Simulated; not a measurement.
The system is Sr2CuO3, space group Immm.

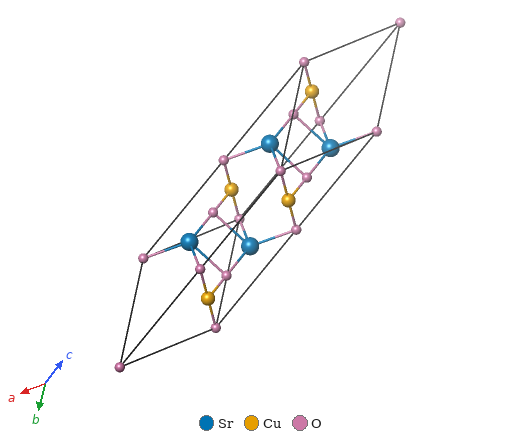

The structure (strontium blue, copper orange, oxygen pink). Bonds to atoms that aren't drawn are left out. Some periodic images of atoms are drawn too.

It takes space group Immm (No. 71, orthorhombic). The conventional cell has a = 3.485 Å, b = 3.912 Å, c = 12.688 Å, α = 90.00°, β = 90.00°, γ = 90.00°. Sr has 7 O at 2.52 to 2.62 Å nearest. Nearest to Cu lie 4 O at 1.95 to 1.96 Å. Nearest to O lie 1 Cu at 1.95 Å and 5 Sr at 2.52 to 2.62 Å. Nearest to O lie 2 Cu at 1.96 Å and 4 Sr at 2.56 Å. Farther neighbours and most contacts between anions are not listed.

```xyz
12
Lattice="-1.7425 1.9560 6.3440 1.7425 -1.9560 6.3440 3.4850 3.9120 -12.6880" Properties=species:S:1:pos:R:3 pbc="T T T"
Sr    1.7425    0.0000    1.8727
Sr    3.4850    1.9560   -4.4713
Sr    0.0000    1.9560    4.4713
Sr    1.7425    3.9120   -1.8727
Cu    0.0000    1.9560    0.0000
Cu    1.7425    3.9120   -6.3440
O     1.7425    0.0000    4.3900
O     3.4850    1.9560   -1.9540
O     0.0000    1.9560    1.9540
O     1.7425    3.9120   -4.3900
O     0.0000    0.0000    0.0000
O     1.7425    1.9560   -6.3440
```

Computed with an electronic-structure code: PBE with U = 6 eV on Cu d; plane-wave spin-polarised DFT, collinear, PAW, self-consistent single point; PAW set soft_1. Run with cutoff 420 eV, 10×10×5 k-mesh, Fermi-Dirac occupations, smearing width 0.05 eV, search for lower states off, initial order antiferro q=(0,0,1/2) +-, supercell matrix ([1, 0, 0], [0, 1, 0], [0, 0, 2]), start orbitals matrices of the lowest run so far, PAW set soft 1, starting moments 0 0 0 0 1 -1 0 0 0 0 0 0 μB. Functional: PBE with U = 6 eV on Cu d. The cell is a database entry; whether it is the phase that this substance takes at low temperature was not checked, so the results belong to this structure alone. The program's own search for lower states was off in the run that this rests on.

Question: What does the calculation give for the site moment?

Opposed moments of equal size cancel, so the cell has no net moment. Symmetry leaves 4 kinds of site among the 12 atoms, and equivalent atoms carry values of equal size. Of the site moment by atom, the largest in size is 0.413 μB, on Cu5.

Site moment by atom:

```csv
atom,site moment (μB)
Sr1,0.003
Sr2,-0.003
Sr3,0.003
Sr4,-0.003
Cu5,0.413
Cu6,-0.413
O7,0.069
O8,-0.069
O9,0.069
O10,-0.069
O11,0.000
O12,0.000
```

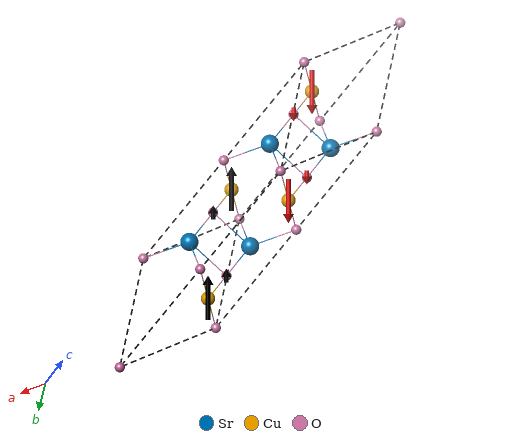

Site moment as arrows, the longest 0.413 μB. Up and down stand for the sign. Arrows give size and sign along the axis of quantisation, drawn up and down the page. Each arrow also spans its atom, so small moments look longer than they are. The two directions have two colours.

Run time: 60 s on 4 threads of Arm Neoverse V1, shared host (SCF, PBE+U, spin-polarised, Sr2CuO3, 12 atoms, k-mesh 10×10×5, cutoff 420 eV).

[Logs and program files are shortened in this print: banners, set-up blocks, solver, clock and traceback lines can be left out without a mark of their own.]

[Logs are printed without paths, hosts, clocks, repeated set-up lines and the standing remarks that a program may print on its own settings, such as how far it seeks lower states.]

[Hosts, paths, dates, database ids (printed as entryN), source tags and the programs' standing remarks are cut or masked in the printed files.]

[Where a cell is said to come from a database of computed structures, the database is the Materials Project.]
